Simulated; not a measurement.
GdHO$_{2}$: geometry relaxation (part 1 of 3)

System: GdHO$_{2}$ (P1, 16 atoms in the cell).
Method: DFT PBE+U, scalar-relativistic, plane waves, PAW, Ueff = 6 eV on Gd f, spin-polarised.

The structure derives from a Materials Project entry. It belongs to a series of runs on one base structure; here: the perfect supercell shaken and relaxed.

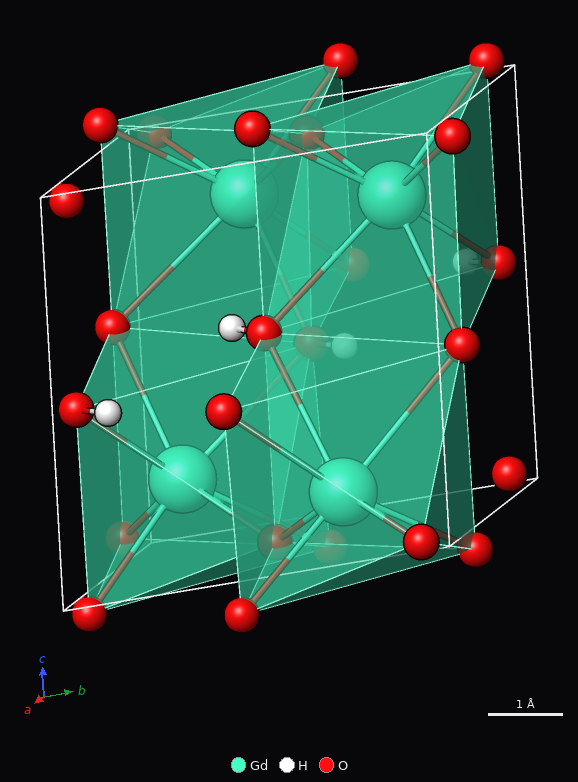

The starting structure (polyhedral view of the cell of the calculation, seen slightly off an axis; polyhedra are completed across the faces of the cell). An atom can appear more than once, as a periodic image.

**The input**
```yaml
crystal:
  lattice:
    - [4.3842878346, 3.750332301, -0.0011447308]
    - [4.3842878346, -3.750332301, -0.0011447308]
    - [1.9758143865, 0.0, -5.8122015231]
  atoms:
    - { symbol: Gd, position: [0.5511881258, 0.7964874792, 0.8080583537], spin: 7.55 }
    - { symbol: Gd, position: [0.0417808205, 0.2981406944, 0.8041750323], spin: 7.55 }
    - { symbol: Gd, position: [0.459249183, 0.1972169469, 0.1993549124], spin: 7.55 }
    - { symbol: Gd, position: [0.9648034383, 0.7268893734, 0.1691593153], spin: 7.55 }
    - { symbol: H, position: [0.8603919083, 0.1101372663, 0.4392096811] }
    - { symbol: H, position: [0.3637415865, 0.6093318532, 0.4413869817] }
    - { symbol: H, position: [0.1271761687, 0.8763010311, 0.563932395] }
    - { symbol: H, position: [0.6545990259, 0.3914896618, 0.5666618779] }
    - { symbol: O, position: [0.7553576656, 0.0086103745, 0.9507632622] }
    - { symbol: O, position: [0.2489831373, 0.5157559342, 0.9506904647] }
    - { symbol: O, position: [0.2317299024, 0.9826033488, 0.0518859227] }
    - { symbol: O, position: [0.7438040105, 0.4934202225, 0.047245977] }
    - { symbol: O, position: [0.7487413734, 0.0021786322, 0.4454171636] }
    - { symbol: O, position: [0.2440204825, 0.497290226, 0.4449625927] }
    - { symbol: O, position: [0.2579050832, 0.9914219853, 0.5657310053] }
    - { symbol: O, position: [0.7469013396, 0.495240792, 0.5536503055] }
basis:
  ecutwfc: 420
  xc_grid: 2
kpoints:
  mp_grid: { grid: [2, 2, 2], shift: [0.5, 0.5, 0.5] }
hamiltonian:
  xc: pbe
  hubbard: { sites: [{ species: Gd, l: f, u_eff: 6.0 }] }
scf:
  occupations: { method: gaussian, width: 0.02 }
  lower_state_search: "off"
output:
  forces: true
  stress: false
  eigenvalues: true
  populations: true
  hubbard: { sites: [{ species: Gd, l: f }] }
magnetization:
  spin_polarized: true
relax:
  adjacent_minimum: "off"
  f_tol: 0.03
  max_steps: 25
```

Hardware: 8 threads of Intel Xeon @ 2.50GHz (Skylake/Cascade Lake), 32 GiB of memory available, shared host.

Run as:
```bash
dft run input.yaml --threads 8 --pin off --max-ram 14336MiB --backend cpu --events-out ev --progress --plain --runs-dir out
```

**The program's output**
```
Gd: projections on atomic orbitals take those of the free atom [Kr 4d10] 4f7 5s2 5p6 5d1 6s2, of charge +0.00 (hamiltonian.pseudopotentials.projection_atoms); the dataset's partial waves leave at most 2.5e-4 of an orbital's norm unspanned inside its sphere
H: projections on atomic orbitals take those of the free atom 1s1, of charge +0.00 (hamiltonian.pseudopotentials.projection_atoms); the dataset's partial waves leave at most 1.2e-11 of an orbital's norm unspanned inside its sphere
O: projections on atomic orbitals take those of the free atom [He] 2s2 2p4, of charge +0.00 (hamiltonian.pseudopotentials.projection_atoms); the dataset's partial waves leave at most 1.9e-8 of an orbital's norm unspanned inside its sphere
Engine: dft, x86_64-unknown-linux-gnu
Pseudopotentials: kind: paw
Pseudopotential: Gd, paw, valence charge 18, recommended cutoff 420 eV (normal), Gd.paw
Pseudopotential: H, paw, valence charge 1, recommended cutoff 420 eV (normal), H.paw
Pseudopotential: O, paw, valence charge 6, recommended cutoff 420 eV (normal), O.paw
Functional definition: PBE
  parameter kappa = 0.804
  parameter beta = 0.06672455060314922
  exchange = pbe_x(kappa = kappa, mu = beta*pi^2/3)
  correlation = pbe_c(beta = beta)
Crystal: 16 atoms, lattice volume = 191.118 Å³
Basis set: ecut = 420 eV, 3743 PW (Γ), exchange–correlation on 80×80×90 points (8 copies of the dense FFT grid, shifted against one another)
Bands: 94, of which v1, the nominal top of the filled ones, is band 62 counted from 1 (61 counted from 0)
Symmetry: 1 space group operations
Space group: P1 (ITA 1), of the structure as read, at distance tolerance 5.8e-5 Å
Magnetic group: BNS 1.1 (UNI 1), of the structure as read, at distance tolerance 5.8e-5 Å
k-points: 4 of 8 (time reversal used)
Non-local potential: Gd, projectors of the file, l = 0: 3, l = 1: 2, l = 2: 2, l = 3: 3
Non-local potential: H, projectors of the file, l = 0: 2, l = 1: 1
Non-local potential: O, projectors of the file, l = 0: 2, l = 1: 2, l = 2: 1
PAW form: soft (Blöchl's): semilocal exchange-correlation on the pseudo side does not see the compensation charge
PAW one-centre angular grid: Gd, 590 points (default); XC on 64 Gauss nodes
PAW one-centre angular grid: H, 110 points (default); XC on 64 Gauss nodes
PAW one-centre angular grid: O, 110 points (default); XC on 64 Gauss nodes
Initial density: superposition of atomic densities (chi_scale 0.1, normalization cell, long waves kept (reshape's long-wave potential 0.09 eV rms))
Starting moments: Σ|m| = 30.2 μB on 4 of 16 sites
Initial wavefunctions: pseudopotential atomic-orbital guess
Functional: x = pbe(κ = 0.804, μ = 0.2195149727645171), c = pbe(β = 0.06672455060314922)
SCF iter   1: F=—  HF=-41942.050419 eV  |F-HF|=—  |Δ(HF+E_count)|=         —  Δρ=2.11e-1 (↑2.11e-1 ↓2.08e-1)  dr2=1.80e1  dr2_m=7.47e1  M=28.000 μB ∫|m|=29.242 μB  β_m=1.00  ethr=3.10e-3  ⟨swp⟩=6.0  Hψ=2405  notcnv=0  defer=10
preconditioner: auto → Resta (q_TF=auto, 2.539 Å⁻¹)  ε∞=5.4  [insulator: Δε(μ)=1.324 eV  Ē_g=13.797 eV  σ=0.020 eV  W_gap=1.00  n_scr=50 (ndim 8)  ℏωp=28.9 eV  f_vac=0.000  D(μ)=0.00/eV (n_scr^D=0)  ε∞_Penn≈5.4]
spin=Collinear: Resta preconditioning applied to the charge; magnetization (m = ρ↑ − ρ↓) channel mixes plain (no charge-response kernel on spin).
SCF iter   2: F=—  HF=-41929.340847 eV  |F-HF|=—  |Δ(HF+E_count)|=    1.27e1  Δρ=3.48e-2 (↑3.48e-2 ↓3.17e-2)  dr2=8.52e0  dr2_m=8.41e-1  M=28.000 μB ∫|m|=28.552 μB  β_m=1.00  ethr=3.10e-3  ⟨swp⟩=3.0  Hψ=1811  notcnv=0  defer=105
SCF iter   3: F=—  HF=-41938.429275 eV  |F-HF|=—  |Δ(HF+E_count)|=    9.09e0  Δρ=1.31e-2 (↑1.31e-2 ↓1.07e-2)  dr2=2.09e0  dr2_m=1.91e-2  M=28.000 μB ∫|m|=28.422 μB  β_m=1.00  ethr=3.10e-3  ⟨swp⟩=4.0  Hψ=1559  notcnv=0  defer=100
SCF iter   4: F=—  HF=-41945.214670 eV  |F-HF|=—  |Δ(HF+E_count)|=    6.79e0  Δρ=7.88e-3 (↑7.88e-3 ↓6.37e-3)  dr2=2.44e-1  dr2_m=5.00e-3  M=28.000 μB ∫|m|=28.419 μB  β_m=1.00  ethr=1.68e-3  ⟨swp⟩=3.0  Hψ=1670  notcnv=0  defer=104
SCF iter   5: F=—  HF=-41948.381476 eV  |F-HF|=—  |Δ(HF+E_count)|=    3.17e0  Δρ=3.26e-3 (↑3.26e-3 ↓2.84e-3)  dr2=6.31e-2  dr2_m=1.50e-3  M=28.000 μB ∫|m|=28.419 μB  β_m=0.30  ethr=1.97e-4  ⟨swp⟩=3.0  Hψ=1546  notcnv=0  defer=98
SCF iter   6: F=—  HF=-41949.891756 eV  |F-HF|=—  |Δ(HF+E_count)|=    1.51e0  Δρ=1.85e-3 (↑1.69e-3 ↓1.85e-3)  dr2=9.57e-3  dr2_m=2.37e-3  M=28.000 μB ∫|m|=28.414 μB  β_m=0.30  ethr=5.09e-5  ⟨swp⟩=3.5  Hψ=1488  notcnv=0  defer=98
Mixer restart at iter 6: flushing history
spin-set hold released at iteration 6 (site moments contracting): the magnetisation degrees of freedom join the quasi-Newton model from the next iteration; the mixer history was flushed
SCF iter   7: F=—  HF=-41950.621030 eV  |F-HF|=—  |Δ(HF+E_count)|=   7.29e-1  Δρ=1.80e-3 (↑1.42e-3 ↓1.80e-3)  dr2=5.75e-3  dr2_m=2.70e-3  M=28.000 μB ∫|m|=28.411 μB  β_m=0.65  ethr=7.72e-6  ⟨swp⟩=2.8  Hψ=1505  notcnv=0  defer=98
SCF iter   8: F=—  HF=-41951.348709 eV  |F-HF|=—  |Δ(HF+E_count)|=   7.28e-1  Δρ=1.10e-3 (↑1.10e-3 ↓6.24e-4)  dr2=1.50e-3  dr2_m=1.08e-3  M=28.000 μB ∫|m|=28.406 μB  β_m=0.66  ethr=4.64e-6  ⟨swp⟩=4.0  Hψ=1651  notcnv=0  defer=98
SCF iter   9: F=—  HF=-41951.348839 eV  |F-HF|=—  |Δ(HF+E_count)|=   1.31e-4  Δρ=3.97e-4 (↑3.13e-4 ↓3.97e-4)  dr2=4.85e-4  dr2_m=1.10e-4  M=28.000 μB ∫|m|=28.409 μB  β_m=0.67  ethr=1.21e-6  ⟨swp⟩=3.0  Hψ=1473  notcnv=0  defer=92
SCF iter  10: F=—  HF=-41951.349060 eV  |F-HF|=—  |Δ(HF+E_count)|=   2.20e-4  Δρ=1.63e-4 (↑1.63e-4 ↓1.55e-4)  dr2=1.43e-4  dr2_m=2.33e-5  M=28.000 μB ∫|m|=28.409 μB  β_m=0.78  ethr=3.91e-7  ⟨swp⟩=2.0  Hψ=1340  notcnv=0  defer=92
SCF iter  11: F=—  HF=-41951.349185 eV  |F-HF|=—  |Δ(HF+E_count)|=   1.25e-4  Δρ=1.16e-4 (↑1.16e-4 ↓8.06e-5)  dr2=5.49e-5  dr2_m=4.39e-6  M=28.000 μB ∫|m|=28.411 μB  β_m=0.68  ethr=1.16e-7  ⟨swp⟩=2.1  Hψ=997  notcnv=0  defer=92
SCF iter  12: F=-41951.349209 eV  HF=-41951.349201 eV  |F-HF|=7.56e-6  |Δ(HF+E_count)|=   1.59e-5  Δρ=2.46e-5 (↑2.46e-5 ↓2.42e-5)  dr2=1.06e-5  dr2_m=2.73e-8  M=28.000 μB ∫|m|=28.411 μB  ethr=1.81e-8  ⟨swp⟩=13.9  Hψ=4423  notcnv=0
SCF 1 converged in 12 iterations: F = -41951.349209 eV  dr2 = 1.06e-5
  greatest PAW one-centre occupation: 0.999 electrons in one spin orbital (limit 2), on the Gd atom at site 3 (counted from 0), in its partial waves of l = 0
relax step   1: F+E_penalty+E_count = -41951.34920856 eV  Δ(F+E_penalty+E_count) = +0.000e0 eV  max|allowed force component| = 1.034e1 eV/Å  Δτ_max = 0.0000 Å  (12 SCF iters, dr2 threshold 2.25e-5 eV, accepted)
Initial density: handed on by an earlier stage of this run
Starting moments: Σ|m| = 30.2 μB on 4 of 16 sites; this step starts from the density that it was given
Initial wavefunctions: those handed on with the density
iter 1 solved again at ethr=7.94e-4 eV; its pass at ethr=3.10e-3 eV (dr2=9.85e-1 eV) is discarded
SCF iter   1: F=—  HF=-41947.544311 eV  |F-HF|=—  |Δ(HF+E_count)|=         —  Δρ=8.91e-2 (↑7.69e-2 ↓8.91e-2)  dr2=9.85e-1  dr2_m=1.17e1  M=28.000 μB ∫|m|=28.423 μB  β_m=0.30  ethr=7.94e-4  ⟨swp⟩=1.0  Hψ=3548  notcnv=0  defer=90
preconditioner: auto → Resta (q_TF=auto, 2.539 Å⁻¹)  ε∞=4.7  [insulator: Δε(μ)=4.372 eV  Ē_g=15.026 eV  σ=0.020 eV  W_gap=1.00  n_scr=50 (ndim 8)  ℏωp=28.9 eV  f_vac=0.064  D(μ)=0.00/eV (n_scr^D=0)  ε∞_Penn≈4.7]
spin=Collinear: Resta preconditioning applied to the charge; magnetization (m = ρ↑ − ρ↓) channel mixes plain (no charge-response kernel on spin).
SCF iter   2: F=—  HF=-41949.663574 eV  |F-HF|=—  |Δ(HF+E_count)|=    2.12e0  Δρ=6.45e-2 (↑5.55e-2 ↓6.45e-2)  dr2=3.75e-1  dr2_m=6.17e0  M=28.000 μB ∫|m|=28.415 μB  β_m=0.65  ethr=7.94e-4  ⟨swp⟩=2.5  Hψ=1323  notcnv=0  defer=90
SCF iter   3: F=—  HF=-41952.082671 eV  |F-HF|=—  |Δ(HF+E_count)|=    2.42e0  Δρ=6.46e-3 (↑6.46e-3 ↓5.96e-3)  dr2=2.19e-1  dr2_m=7.55e-3  M=28.000 μB ∫|m|=28.407 μB  β_m=0.56  ethr=3.02e-4  ⟨swp⟩=3.0  Hψ=1577  notcnv=0  defer=96
SCF iter   4: F=—  HF=-41952.037373 eV  |F-HF|=—  |Δ(HF+E_count)|=   4.53e-2  Δρ=1.05e-3 (↑7.29e-4 ↓1.05e-3)  dr2=4.92e-3  dr2_m=4.77e-4  M=28.000 μB ∫|m|=28.405 μB  β_m=0.70  ethr=1.77e-4  ⟨swp⟩=2.6  Hψ=1312  notcnv=0  defer=95
SCF iter   5: F=—  HF=-41952.036940 eV  |F-HF|=—  |Δ(HF+E_count)|=   4.33e-4  Δρ=6.11e-4 (↑6.11e-4 ↓5.22e-4)  dr2=2.21e-3  dr2_m=5.24e-5  M=28.000 μB ∫|m|=28.405 μB  β_m=0.68  ethr=3.97e-6  ⟨swp⟩=2.1  Hψ=1328  notcnv=0  defer=95
SCF iter   6: F=—  HF=-41952.036744 eV  |F-HF|=—  |Δ(HF+E_count)|=   1.96e-4  Δρ=1.91e-4 (↑1.65e-4 ↓1.91e-4)  dr2=3.96e-4  dr2_m=4.79e-6  M=28.000 μB ∫|m|=28.405 μB  β_m=0.75  ethr=1.79e-6  ⟨swp⟩=2.0  Hψ=1207  notcnv=0  defer=95
SCF iter   7: F=-41952.036776 eV  HF=-41952.036780 eV  |F-HF|=4.29e-6  |Δ(HF+E_count)|=   3.58e-5  Δρ=7.75e-5 (↑7.75e-5 ↓7.36e-5)  dr2=7.86e-5  dr2_m=4.75e-7  M=28.000 μB ∫|m|=28.405 μB  ethr=8.06e-8  ⟨swp⟩=11.1  Hψ=4387  notcnv=0
SCF 2 converged in 7 iterations: F = -41952.036776 eV  dr2 = 7.86e-5
  greatest PAW one-centre occupation: 0.999 electrons in one spin orbital (limit 2), on the Gd atom at site 2 (counted from 0), in its partial waves of l = 0
relax step   2: F+E_penalty+E_count = -41952.03677568 eV  Δ(F+E_penalty+E_count) = -6.876e-1 eV  max|allowed force component| = 2.374e0 eV/Å  Δτ_max = 0.1951 Å  (7 SCF iters, dr2 threshold 1.00e-4 eV, accepted)
iter 1 solved again at ethr=1.60e-4 eV; its pass at ethr=3.10e-3 eV (dr2=1.98e-1 eV) is discarded
SCF iter   1: F=—  HF=-41951.587657 eV  |F-HF|=—  |Δ(HF+E_count)|=         —  Δρ=4.06e-2 (↑3.51e-2 ↓4.06e-2)  dr2=1.98e-1  dr2_m=2.40e0  M=28.000 μB ∫|m|=28.407 μB  β_m=0.30  ethr=1.60e-4  ⟨swp⟩=1.4  Hψ=3201  notcnv=0  defer=98
preconditioner: auto → Resta (q_TF=auto, 2.539 Å⁻¹)  ε∞=4.7  [insulator: Δε(μ)=4.717 eV  Ē_g=15.041 eV  σ=0.020 eV  W_gap=1.00  n_scr=50 (ndim 8)  ℏωp=28.9 eV  f_vac=0.053  D(μ)=0.00/eV (n_scr^D=0)  ε∞_Penn≈4.7]
spin=Collinear: Resta preconditioning applied to the charge; magnetization (m = ρ↑ − ρ↓) channel mixes plain (no charge-response kernel on spin).
SCF iter   2: F=—  HF=-41951.986541 eV  |F-HF|=—  |Δ(HF+E_count)|=   3.99e-1  Δρ=2.93e-2 (↑2.53e-2 ↓2.93e-2)  dr2=9.00e-2  dr2_m=1.25e0  M=28.000 μB ∫|m|=28.406 μB  β_m=0.65  ethr=1.60e-4  ⟨swp⟩=2.4  Hψ=1311  notcnv=0  defer=98
SCF iter   3: F=—  HF=-41952.460476 eV  |F-HF|=—  |Δ(HF+E_count)|=   4.74e-1  Δρ=2.51e-3 (↑2.51e-3 ↓2.30e-3)  dr2=3.39e-2  dr2_m=8.86e-4  M=28.000 μB ∫|m|=28.405 μB  β_m=0.57  ethr=7.26e-5  ⟨swp⟩=3.0  Hψ=1438  notcnv=0  defer=98
SCF iter   4: F=—  HF=-41952.454147 eV  |F-HF|=—  |Δ(HF+E_count)|=   6.33e-3  Δρ=5.10e-4 (↑3.82e-4 ↓5.10e-4)  dr2=1.77e-3  dr2_m=8.71e-5  M=28.000 μB ∫|m|=28.405 μB  β_m=0.76  ethr=2.73e-5  ⟨swp⟩=2.0  Hψ=1233  notcnv=0  defer=98
SCF iter   5: F=—  HF=-41952.454147 eV  |F-HF|=—  |Δ(HF+E_count)|=   5.64e-7  Δρ=1.84e-4 (↑1.84e-4 ↓1.57e-4)  dr2=3.74e-4  dr2_m=5.17e-6  M=28.000 μB ∫|m|=28.405 μB  β_m=0.88  ethr=1.43e-6  ⟨swp⟩=2.5  Hψ=1179  notcnv=0  defer=98
SCF iter   6: F=—  HF=-41952.454221 eV  |F-HF|=—  |Δ(HF+E_count)|=   7.34e-5  Δρ=1.07e-4 (↑1.07e-4 ↓9.87e-5)  dr2=8.32e-5  dr2_m=5.98e-7  M=28.000 μB ∫|m|=28.405 μB  β_m=0.82  ethr=8.06e-8  ⟨swp⟩=11.0  Hψ=4228  notcnv=0
SCF iter   7: F=-41952.454206 eV  HF=-41952.454214 eV  |F-HF|=8.04e-6  |Δ(HF+E_count)|=   6.56e-6  Δρ=4.57e-5 (↑4.57e-5 ↓4.39e-5)  dr2=1.77e-5  dr2_m=1.47e-7  M=28.000 μB ∫|m|=28.405 μB  ethr=6.71e-8  ⟨swp⟩=7.0  Hψ=2917  notcnv=0
SCF 3 converged in 7 iterations: F = -41952.454206 eV  dr2 = 1.77e-5
relax step   3: F+E_penalty+E_count = -41952.45420625 eV  Δ(F+E_penalty+E_count) = -4.174e-1 eV  max|allowed force component| = 1.845e0 eV/Å  Δτ_max = 0.1903 Å  (7 SCF iters, dr2 threshold 1.00e-4 eV, accepted)
```

Run time: the PBE+U relaxation behind this (16 atoms in its input) took 29 s of wall time on 8 threads of Intel Xeon Platinum 8175M (Skylake/Cascade Lake). The machine was shared, so the time is rough. The program was a development build.
